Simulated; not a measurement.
# Pb8HO8: geometry relaxation (part 1 of 3)

Pb8HO8 (defect cell, 17 atoms in the cell), computed with DFT PBE+D3(BJ), scalar-relativistic, plane waves, PAW, spin-polarised.

The structure derives from an entry of the Crystallography Open Database. It belongs to a series of runs on one base structure; here: H interstitial, charge +0, atoms relaxed. Figures and captions count atoms from 1; the log counts them from 0 in places.

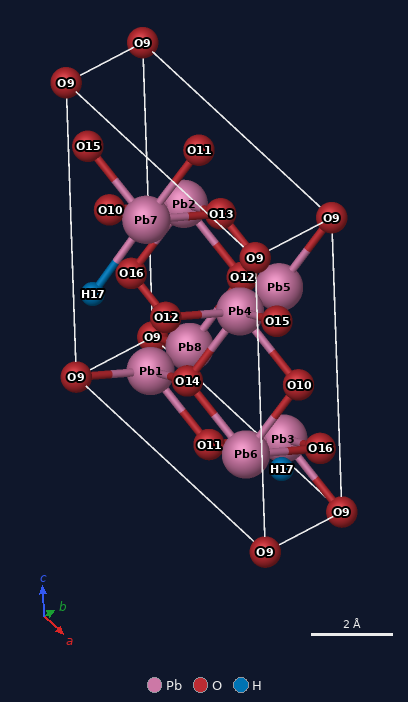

Figure 1. The input geometry (ball-and-stick view of the cell of the calculation, seen slightly off an axis; atoms are numbered from 1 in the order of the input).

The input:
```yaml
crystal:
  lattice:
    - [4.0339495166, 4.0339495166, -4.9949911512]
    - [-4.0339495166, 4.0339495166, 4.9949911512]
    - [4.0339495166, -4.0339495166, 4.9949911512]
  atoms:
    - { symbol: Pb, position: [0.25, 0.3688522327, 0.1188522327] }
    - { symbol: Pb, position: [0.25, 0.8688522327, 0.6188522327] }
    - { symbol: Pb, position: [0.75, 0.8688522327, 0.1188522327] }
    - { symbol: Pb, position: [0.75, 0.3688522327, 0.6188522327] }
    - { symbol: Pb, position: [0.75, 0.8811477673, 0.6311477673] }
    - { symbol: Pb, position: [0.75, 0.3811477673, 0.1311477673] }
    - { symbol: Pb, position: [0.25, 0.3811477673, 0.6311477673] }
    - { symbol: Pb, position: [0.25, 0.8811477673, 0.1311477673] }
    - { symbol: O, position: [0.0, 0.0, 0.0] }
    - { symbol: O, position: [0.0, 0.5, 0.5] }
    - { symbol: O, position: [0.5, 0.5, 0.0] }
    - { symbol: O, position: [0.5, 0.0, 0.5] }
    - { symbol: O, position: [0.5, 0.75, 0.75] }
    - { symbol: O, position: [0.5, 0.25, 0.25] }
    - { symbol: O, position: [0.0, 0.25, 0.75] }
    - { symbol: O, position: [0.0, 0.75, 0.25] }
    - { symbol: H, position: [0.0061127667, 0.2318059714, 0.2542227731], spin: 1.0 }
basis:
  ecutwfc: 420
  xc_grid: 2
kpoints:
  mp_grid: { grid: [3, 3, 3], shift: [0.0, 0.0, 0.0] }
hamiltonian:
  xc: pbe
  dispersion: d3bj
scf:
  occupations: { method: gaussian, width: 0.02 }
output:
  forces: true
  stress: false
  eigenvalues: true
  populations: true
  write_density: true
  write_potential: true
  elf: true
  volumetric_format: npy
magnetization:
  spin_polarized: true
relax:
  adjacent_minimum: "off"
  f_tol: 0.02
  max_steps: 60
```

Command:
```bash
dft run input.yaml --threads 4 --pin off --max-ram 8192MiB --backend cpu --events-out ev --progress --plain --runs-dir out
```

The program's output:
```
Engine: dft, x86_64-unknown-linux-gnu
Pseudopotentials: kind: paw
Pseudopotential: Pb, paw, valence charge 14, recommended cutoff 420 eV (normal), Pb.paw
Pseudopotential: O, paw, valence charge 6, recommended cutoff 420 eV (normal), O.paw
Pseudopotential: H, paw, valence charge 1, recommended cutoff 420 eV (normal), H.paw
Functional definition: PBE
  parameter kappa = 0.804
  parameter beta = 0.06672455060314922
  exchange = pbe_x(kappa = kappa, mu = beta*pi^2/3)
  correlation = pbe_c(beta = beta)
Crystal: 17 atoms, lattice volume = 325.129 Å³
Basis set: ecut = 420 eV, 6389 PW (Γ), exchange–correlation on 108×108×108 points (8 copies of the dense FFT grid, shifted against one another)
Bands: 98, of which v1, the nominal top of the filled ones, is band 81 counted from 1 (80 counted from 0)
Symmetry: 1 space group operations
Space group: P1 (ITA 1), of the structure as read, at distance tolerance 6.9e-5 Å
Magnetic group: BNS 1.1 (UNI 1), of the structure as read, at distance tolerance 6.9e-5 Å
k-points: 14 of 27 (time reversal used)
Non-local potential: Pb, projectors of the file, l = 0: 2, l = 1: 2, l = 2: 2, l = 3: 2
Non-local potential: O, projectors of the file, l = 0: 2, l = 1: 2, l = 2: 1
Non-local potential: H, projectors of the file, l = 0: 2, l = 1: 1
PAW form: soft (Blöchl's): semilocal exchange-correlation on the pseudo side does not see the compensation charge
PAW one-centre angular grid: Pb, 590 points (default); XC on 64 Gauss nodes
PAW one-centre angular grid: O, 110 points (default); XC on 64 Gauss nodes
PAW one-centre angular grid: H, 110 points (default); XC on 64 Gauss nodes
Initial density: superposition of atomic densities (chi_scale 0.1, normalization cell, long waves kept (reshape's long-wave potential 0.12 eV rms))
Starting moments: Σ|m| = 1 μB on 1 of 17 sites
Initial wavefunctions: pseudopotential atomic-orbital guess
Functional: x = pbe(κ = 0.804, μ = 0.2195149727645171), c = pbe(β = 0.06672455060314922)
SCF iter   1: F=—  HF=-99807.550473 eV  |F-HF|=—  |Δ(HF+E_count)|=         —  Δρ=2.29e-2 (↑2.29e-2 ↓2.18e-2)  dr2=7.72e0  dr2_m=3.46e-2  M=1.000 μB ∫|m|=1.043 μB  β_m=0.30  ethr=3.10e-3  ⟨swp⟩=7.0  Hψ=11514  notcnv=0  defer=32
preconditioner: auto → Resta (q_TF=auto, 2.427 Å⁻¹)  ε∞=3.8  [insulator: Δε(μ)=0.092 eV  Ē_g=15.657 eV  σ=0.020 eV  W_gap=1.00  n_scr=70 (ndim 8)  ℏωp=26.1 eV  f_vac=0.000  D(μ)=0.02/eV (n_scr^D=0)  ε∞_Penn≈3.8]
spin=Collinear: Resta preconditioning applied to the charge; magnetization (m = ρ↑ − ρ↓) channel mixes plain (no charge-response kernel on spin).
SCF iter   2: F=—  HF=-99806.391393 eV  |F-HF|=—  |Δ(HF+E_count)|=    1.16e0  Δρ=1.48e-2 (↑1.38e-2 ↓1.48e-2)  dr2=2.75e0  dr2_m=3.19e-2  M=0.928 μB ∫|m|=0.978 μB  β_m=0.30  ethr=3.10e-3  ⟨swp⟩=3.4  Hψ=5499  notcnv=0  defer=288
SCF iter   3: F=—  HF=-99805.954280 eV  |F-HF|=—  |Δ(HF+E_count)|=   4.37e-1  Δρ=8.47e-3 (↑7.15e-3 ↓8.47e-3)  dr2=6.08e-1  dr2_m=2.51e-2  M=0.926 μB ∫|m|=0.978 μB  β_m=0.30  ethr=1.71e-3  ⟨swp⟩=3.0  Hψ=4877  notcnv=0  defer=288
SCF iter   4: F=—  HF=-99805.952241 eV  |F-HF|=—  |Δ(HF+E_count)|=   2.04e-3  Δρ=3.70e-3 (↑3.70e-3 ↓3.58e-3)  dr2=8.40e-2  dr2_m=1.72e-2  M=0.926 μB ∫|m|=0.978 μB  β_m=0.30  ethr=3.78e-4  ⟨swp⟩=2.3  Hψ=4999  notcnv=0  defer=288
SCF iter   5: F=—  HF=-99805.989375 eV  |F-HF|=—  |Δ(HF+E_count)|=   3.71e-2  Δρ=2.26e-3 (↑2.26e-3 ↓2.10e-3)  dr2=1.16e-2  dr2_m=1.12e-2  M=0.926 μB ∫|m|=0.982 μB  β_m=0.30  ethr=5.21e-5  ⟨swp⟩=2.9  Hψ=3822  notcnv=0  defer=288
SCF iter   6: F=—  HF=-99806.004393 eV  |F-HF|=—  |Δ(HF+E_count)|=   1.50e-2  Δρ=1.68e-3 (↑1.68e-3 ↓1.63e-3)  dr2=2.83e-3  dr2_m=7.31e-3  M=0.926 μB ∫|m|=0.985 μB  β_m=0.30  ethr=7.23e-6  ⟨swp⟩=2.2  Hψ=3904  notcnv=0  defer=289
SCF iter   7: F=—  HF=-99806.012007 eV  |F-HF|=—  |Δ(HF+E_count)|=   7.61e-3  Δρ=1.31e-3 (↑1.31e-3 ↓1.25e-3)  dr2=4.24e-4  dr2_m=4.71e-3  M=0.926 μB ∫|m|=0.987 μB  β_m=0.30  ethr=1.76e-6  ⟨swp⟩=3.0  Hψ=5414  notcnv=0  defer=289
SCF iter   8: F=—  HF=-99806.015592 eV  |F-HF|=—  |Δ(HF+E_count)|=   3.59e-3  Δρ=1.07e-3 (↑9.86e-4 ↓1.07e-3)  dr2=1.88e-4  dr2_m=3.11e-3  M=0.926 μB ∫|m|=0.990 μB  β_m=0.30  ethr=2.64e-7  ⟨swp⟩=3.0  Hψ=5160  notcnv=0  defer=289
Mixer restart at iter 8: flushing history
spin-set hold released at iteration 8 (site moments contracting): the magnetisation degrees of freedom join the quasi-Newton model from the next iteration; the mixer history was flushed
SCF iter   9: F=—  HF=-99806.017540 eV  |F-HF|=—  |Δ(HF+E_count)|=   1.95e-3  Δρ=8.99e-4 (↑7.78e-4 ↓8.99e-4)  dr2=2.35e-4  dr2_m=2.07e-3  M=0.926 μB ∫|m|=0.991 μB  β_m=0.51  ethr=1.17e-7  ⟨swp⟩=2.4  Hψ=3903  notcnv=0  defer=289
SCF iter  10: F=—  HF=-99806.020913 eV  |F-HF|=—  |Δ(HF+E_count)|=   3.37e-3  Δρ=2.51e-4 (↑2.51e-4 ↓1.78e-4)  dr2=1.09e-4  dr2_m=1.17e-4  M=0.926 μB ∫|m|=0.996 μB  β_m=0.64  ethr=1.17e-7  ⟨swp⟩=3.6  Hψ=5837  notcnv=0  defer=289
SCF iter  11: F=—  HF=-99806.021099 eV  |F-HF|=—  |Δ(HF+E_count)|=   1.85e-4  Δρ=1.04e-4 (↑7.71e-5 ↓1.04e-4)  dr2=1.06e-4  dr2_m=2.55e-6  M=0.926 μB ∫|m|=0.997 μB  β_m=0.55  ethr=6.75e-8  ⟨swp⟩=2.9  Hψ=4642  notcnv=0  defer=289
SCF iter  12: F=—  HF=-99806.021087 eV  |F-HF|=—  |Δ(HF+E_count)|=   1.17e-5  Δρ=3.33e-5 (↑3.33e-5 ↓2.38e-5)  dr2=5.68e-6  dr2_m=6.99e-7  M=0.926 μB ∫|m|=0.997 μB  β_m=0.75  ethr=6.21e-9  ⟨swp⟩=17.7  Hψ=27007  notcnv=0
iter 13 did not close the SCF: its close was put off until two iterations running show no level that it waits for move by more than its bar (scf_convergence_deferred on its scf_iter line)
SCF iter  13: F=-99806.021088 eV  HF=-99806.021091 eV  |F-HF|=3.39e-6  |Δ(HF+E_count)|=   4.38e-6  Δρ=1.97e-5 (↑1.78e-5 ↓1.97e-5)  dr2=4.33e-6  dr2_m=3.83e-8  M=0.926 μB ∫|m|=0.997 μB  β_m=0.61  ethr=3.53e-9  ⟨swp⟩=12.1  Hψ=21963  notcnv=0
SCF iter  14: F=-99806.021091 eV  HF=-99806.021091 eV  |F-HF|=4.54e-8  |Δ(HF+E_count)|=   5.39e-7  Δρ=3.43e-6 (↑2.91e-6 ↓3.43e-6)  dr2=1.30e-7  dr2_m=4.55e-9  M=0.926 μB ∫|m|=0.997 μB  ethr=2.69e-9  ⟨swp⟩=9.4  Hψ=19801  notcnv=0
SCF 1 converged in 14 iterations: F = -99806.021091 eV  dr2 = 1.30e-7
  greatest PAW one-centre occupation: 0.983 electrons in one spin orbital (limit 2), on the Pb atom at site 2 (counted from 0), in its partial waves of l = 2
relax step   1: F+E_penalty+E_count = -99806.02109081 eV  Δ(F+E_penalty+E_count) = +0.000e0 eV  max|allowed force component| = 4.145e-1 eV/Å  Δτ_max = 0.0000 Å  (14 SCF iters, dr2 threshold 1.00e-5 eV, accepted)
Initial density: handed on by an earlier stage of this run
Starting moments: Σ|m| = 1 μB on 1 of 17 sites; this step starts from the density that it was given
Initial wavefunctions: those handed on with the density
iter 1 solved again at ethr=6.74e-5 eV; its pass at ethr=3.10e-3 eV (dr2=1.09e-1 eV) is discarded
SCF iter   1: F=—  HF=-99806.090577 eV  |F-HF|=—  |Δ(HF+E_count)|=         —  Δρ=3.99e-3 (↑3.40e-3 ↓3.99e-3)  dr2=1.09e-1  dr2_m=4.81e-3  M=0.926 μB ∫|m|=1.006 μB  β_m=0.30  ethr=6.74e-5  ⟨swp⟩=2.0  Hψ=11577  notcnv=0  defer=288
preconditioner: auto → Resta (q_TF=auto, 2.427 Å⁻¹)  ε∞=3.9  [insulator: Δε(μ)=0.147 eV  Ē_g=15.328 eV  σ=0.020 eV  W_gap=0.73  n_scr=70 (ndim 8)  ℏωp=26.1 eV  f_vac=0.038  D(μ)=3.32/eV (n_scr^D=14)  ε∞_Penn≈3.9]
spin=Collinear: Resta preconditioning applied to the charge; magnetization (m = ρ↑ − ρ↓) channel mixes plain (no charge-response kernel on spin).
SCF iter   2: F=—  HF=-99806.087021 eV  |F-HF|=—  |Δ(HF+E_count)|=   3.56e-3  Δρ=2.88e-3 (↑2.42e-3 ↓2.88e-3)  dr2=5.35e-2  dr2_m=2.92e-3  M=0.926 μB ∫|m|=1.006 μB  β_m=0.64  ethr=6.74e-5  ⟨swp⟩=2.0  Hψ=2676  notcnv=0  defer=288
SCF iter   3: F=—  HF=-99806.092889 eV  |F-HF|=—  |Δ(HF+E_count)|=   5.87e-3  Δρ=8.32e-4 (↑7.34e-4 ↓8.32e-4)  dr2=7.10e-3  dr2_m=1.88e-4  M=0.926 μB ∫|m|=1.005 μB  β_m=0.62  ethr=3.32e-5  ⟨swp⟩=2.6  Hψ=4863  notcnv=0  defer=288
SCF iter   4: F=—  HF=-99806.092633 eV  |F-HF|=—  |Δ(HF+E_count)|=   2.56e-4  Δρ=3.77e-4 (↑3.77e-4 ↓3.69e-4)  dr2=1.72e-3  dr2_m=4.56e-5  M=0.926 μB ∫|m|=1.005 μB  β_m=0.63  ethr=4.41e-6  ⟨swp⟩=2.0  Hψ=4488  notcnv=0  defer=288
SCF iter   5: F=—  HF=-99806.092693 eV  |F-HF|=—  |Δ(HF+E_count)|=   5.98e-5  Δρ=1.56e-4 (↑1.56e-4 ↓1.49e-4)  dr2=2.63e-4  dr2_m=9.95e-6  M=0.926 μB ∫|m|=1.005 μB  β_m=0.60  ethr=1.07e-6  ⟨swp⟩=2.0  Hψ=3645  notcnv=0  defer=288
SCF iter   6: F=—  HF=-99806.092717 eV  |F-HF|=—  |Δ(HF+E_count)|=   2.41e-5  Δρ=5.66e-5 (↑4.81e-5 ↓5.66e-5)  dr2=2.79e-5  dr2_m=2.39e-6  M=0.926 μB ∫|m|=1.005 μB  β_m=0.64  ethr=1.63e-7  ⟨swp⟩=2.0  Hψ=3367  notcnv=0  defer=288
iter 7 did not close the SCF: its close was put off for a magnetic moment that had not settled (scf_convergence_deferred on its scf_iter line)
SCF iter   7: F=-99806.092736 eV  HF=-99806.092734 eV  |F-HF|=1.83e-6  |Δ(HF+E_count)|=   1.69e-5  Δρ=2.26e-5 (↑2.10e-5 ↓2.26e-5)  dr2=4.51e-6  dr2_m=3.53e-7  M=0.926 μB ∫|m|=1.005 μB  β_m=0.75  ethr=6.67e-9  ⟨swp⟩=18.4  Hψ=25811  notcnv=0
SCF iter   8: F=-99806.092733 eV  HF=-99806.092739 eV  |F-HF|=5.90e-6  |Δ(HF+E_count)|=   4.57e-6  Δρ=2.45e-5 (↑2.17e-5 ↓2.45e-5)  dr2=7.06e-6  dr2_m=3.56e-8  M=0.926 μB ∫|m|=1.005 μB  ethr=2.80e-9  ⟨swp⟩=10.6  Hψ=21470  notcnv=0
SCF 2 converged in 8 iterations: F = -99806.092733 eV  dr2 = 7.06e-6
  greatest PAW one-centre occupation: 0.983 electrons in one spin orbital (limit 2), on the Pb atom at site 6 (counted from 0), in its partial waves of l = 2
relax step   2: F+E_penalty+E_count = -99806.09273285 eV  Δ(F+E_penalty+E_count) = -7.164e-2 eV  max|allowed force component| = 2.073e-1 eV/Å  Δτ_max = 0.1639 Å  (8 SCF iters, dr2 threshold 1.07e-5 eV, accepted)
SCF iter   1: F=—  HF=-99806.105860 eV  |F-HF|=—  |Δ(HF+E_count)|=         —  Δρ=1.05e-3 (↑9.61e-4 ↓1.05e-3)  dr2=9.95e-3  dr2_m=1.55e-4  M=0.926 μB ∫|m|=1.007 μB  β_m=0.30  ethr=3.56e-5  ⟨swp⟩=5.0  Hψ=7320  notcnv=0  defer=287
preconditioner: auto → Resta (q_TF=auto, 2.427 Å⁻¹)  ε∞=3.9  [insulator: Δε(μ)=0.064 eV  Ē_g=15.353 eV  σ=0.020 eV  W_gap=0.74  n_scr=70 (ndim 8)  ℏωp=26.1 eV  f_vac=0.039  D(μ)=3.33/eV (n_scr^D=14)  ε∞_Penn≈3.9]
spin=Collinear: Resta preconditioning applied to the charge; magnetization (m = ρ↑ − ρ↓) channel mixes plain (no charge-response kernel on spin).
SCF iter   2: F=—  HF=-99806.104611 eV  |F-HF|=—  |Δ(HF+E_count)|=   1.25e-3  Δρ=6.49e-4 (↑5.97e-4 ↓6.49e-4)  dr2=3.54e-3  dr2_m=8.54e-5  M=0.926 μB ∫|m|=1.007 μB  β_m=0.47  ethr=6.18e-6  ⟨swp⟩=1.1  Hψ=3167  notcnv=0  defer=287
SCF iter   3: F=—  HF=-99806.104221 eV  |F-HF|=—  |Δ(HF+E_count)|=   3.90e-4  Δρ=3.37e-4 (↑2.96e-4 ↓3.37e-4)  dr2=9.80e-4  dr2_m=2.15e-5  M=0.926 μB ∫|m|=1.007 μB  β_m=0.49  ethr=2.20e-6  ⟨swp⟩=2.9  Hψ=4755  notcnv=0  defer=287
SCF iter   4: F=—  HF=-99806.104032 eV  |F-HF|=—  |Δ(HF+E_count)|=   1.89e-4  Δρ=9.16e-5 (↑9.16e-5 ↓8.60e-5)  dr2=1.38e-4  dr2_m=2.10e-6  M=0.926 μB ∫|m|=1.007 μB  β_m=0.62  ethr=6.09e-7  ⟨swp⟩=2.0  Hψ=3936  notcnv=0  defer=287
SCF iter   5: F=—  HF=-99806.104054 eV  |F-HF|=—  |Δ(HF+E_count)|=   2.18e-5  Δρ=8.62e-5 (↑6.84e-5 ↓8.62e-5)  dr2=7.78e-5  dr2_m=7.10e-7  M=0.926 μB ∫|m|=1.007 μB  β_m=0.52  ethr=8.59e-8  ⟨swp⟩=2.0  Hψ=4579  notcnv=0  defer=287
SCF iter   6: F=—  HF=-99806.104047 eV  |F-HF|=—  |Δ(HF+E_count)|=   7.43e-6  Δρ=1.92e-5 (↑1.92e-5 ↓1.82e-5)  dr2=3.61e-6  dr2_m=9.51e-8  M=0.926 μB ∫|m|=1.007 μB  β_m=0.69  ethr=4.83e-8  ⟨swp⟩=2.0  Hψ=4399  notcnv=0  defer=287
iter 7 did not close the SCF: its close was put off for a magnetic moment that had not settled (scf_convergence_deferred on its scf_iter line)
SCF iter   7: F=-99806.104049 eV  HF=-99806.104050 eV  |F-HF|=9.70e-7  |Δ(HF+E_count)|=   3.46e-6  Δρ=1.40e-5 (↑1.32e-5 ↓1.40e-5)  dr2=2.42e-6  dr2_m=1.45e-8  M=0.926 μB ∫|m|=1.007 μB  β_m=0.62  ethr=1.67e-9  ⟨swp⟩=18.6  Hψ=22443  notcnv=0
SCF iter   8: F=-99806.104051 eV  HF=-99806.104051 eV  |F-HF|=1.36e-7  |Δ(HF+E_count)|=   3.80e-7  Δρ=2.80e-6 (↑2.80e-6 ↓2.78e-6)  dr2=1.27e-7  dr2_m=5.39e-10  M=0.926 μB ∫|m|=1.007 μB  ethr=1.50e-9  ⟨swp⟩=9.0  Hψ=19609  notcnv=0
SCF 3 converged in 8 iterations: F = -99806.104051 eV  dr2 = 1.27e-7
relax step   3: F+E_penalty+E_count = -99806.10405077 eV  Δ(F+E_penalty+E_count) = -1.132e-2 eV  max|allowed force component| = 8.535e-2 eV/Å  Δτ_max = 0.0342 Å  (8 SCF iters, dr2 threshold 2.69e-6 eV, accepted)
```

Time and hardware: the PBE+D3(BJ) relaxation behind this (17 atoms in its input) took 8.3 min on 4 threads of AMD EPYC 7571, with a peak memory of 1.4 GiB. The host was shared, and the program was a development build.
